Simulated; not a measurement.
# TiB: element swaps in one structure

What happens to the structure of TiB under Ti → Pb; Ti → Ir? Each swap replaces an element on all its sites; cell and atoms are relaxed again.

Method: DFT PBE, scalar-relativistic, plane waves, PAW.

2 further runs of the same task are left out: 2 set aside as unsound or not needed.

**1. The starting structure**

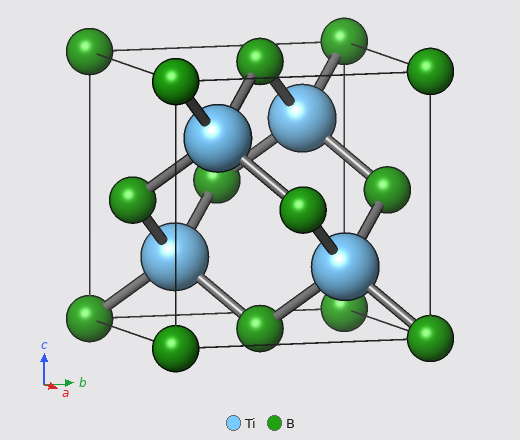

The starting structure, seen slightly off an axis (titanium blue, boron green). Atoms on the faces are drawn again on the opposite ones. The cell drawn here is the conventional one.

Structure file:

```cif
data_structure
_symmetry_space_group_name_H-M 'F-43m'
_symmetry_Int_Tables_number 216
_cell_length_a 4.9596
_cell_length_b 4.9596
_cell_length_c 4.9596
_cell_angle_alpha 90.000
_cell_angle_beta 90.000
_cell_angle_gamma 90.000
_cell_volume 122.00
loop_
_atom_site_label
_atom_site_type_symbol
_atom_site_symmetry_multiplicity
_atom_site_Wyckoff_symbol
_atom_site_fract_x
_atom_site_fract_y
_atom_site_fract_z
_atom_site_occupancy
Ti1 Ti 4 c 0.25000 0.25000 0.25000 1
B1 B 4 a 0.00000 0.00000 0.00000 1
```

It is the result of an earlier relaxation at this level (volume 15.25 Å³/atom; gap on the mesh: none (metal)).

**2. Swap Ti → Pb**

BPb starts from the relaxed positions of TiB, with all lengths scaled by 0.962, a guess from tabulated radii.

**3. Probe: one point at the start (BPb)**

input.yaml

```yaml
crystal:
  lattice:
    - [0.0, 2.3848910744, 2.3848910744]
    - [2.3848910744, 0.0, 2.3848910744]
    - [2.3848910744, 2.3848910744, 0.0]
  atoms:
    - { symbol: Pb, position: [0.75, 0.75, 0.75] }
    - { symbol: B, position: [0.0, 0.0, 0.0] }
basis:
  ecutwfc: 420
kpoints:
  mp_grid: { grid: [6, 6, 6] }
hamiltonian:
  xc: pbe
scf:
  occupations: { method: gaussian, width: 0.1 }
output:
  forces: true
  stress: true
  eigenvalues: true
```

Log (excerpt; [...] marks lines left out):

```text
Warning: RAYON_NUM_THREADS=1 ignored (pool sized by the plan → 1); use --threads N
[...]
Pseudopotentials: kind: paw
Pseudopotential: Pb, paw, valence charge 14, recommended cutoff 420 eV (normal), Pb.paw
Pseudopotential: B, paw, valence charge 3, recommended cutoff 420 eV (normal), B.paw
Functional definition: PBE
[...]
Crystal: 2 atoms, lattice volume = 27.129 Å³
Basis set: ecut = 420 eV, 531 PW (Γ), exchange–correlation on 48×48×48 points (8 copies of the dense FFT grid, shifted against one another)
Bands: 13, of which v1, the nominal top of the filled ones, is band 9 counted from 1 (8 counted from 0)
Symmetry: 24 space group operations
Space group: F-43m (ITA 216), of the structure as read, at distance tolerance 3.0e-5 Å
[...]
SCF converged after 6 iterations
Free energy (F): -12057.663745 eV
[...]
E sigma→0 (E₀):  -12057.660570 eV
Entropy (-TS):   -0.006349 eV (-3.174 meV/atom)
Fermi energy:    15.252982 eV
[...]
--- Forces (eV/Å), atoms counted from 1 ---
  atom   1  Pb    -0.00000000     0.00000000     0.00000000
  atom   2  B     -0.00000000    -0.00000000     0.00000000
[...]
--- Stress (GPa, compression-positive) ---
       75.961223       0.000000       0.000000
       -0.000000      75.961223      -0.000000
        0.000000      -0.000000      75.961223
  P = ⅓ Tr σ = 75.9612 GPa (759.612 kbar)
--- Band table (eV; the first three rows and the last of 16) ---
  k-point 0: bands = ["-2.0792", "-2.0792", "-2.0792", "-1.4562", "-1.4562", "0.2583", "18.2008", "18.2008", "18.2008", "20.6048", "22.4452", "22.4452", "22.4452"]
[...]
```

It took 0.71 s on 1 thread of an Arm CPU, shared host; peak memory 0.26 GiB.

From the probe: pressure 76.0 GPa, largest force 0.00 eV/Å, gap on this mesh none (metal). Stress or forces are large, so a loose relaxation on a coarse mesh comes first.

[end of part 1 of 3]
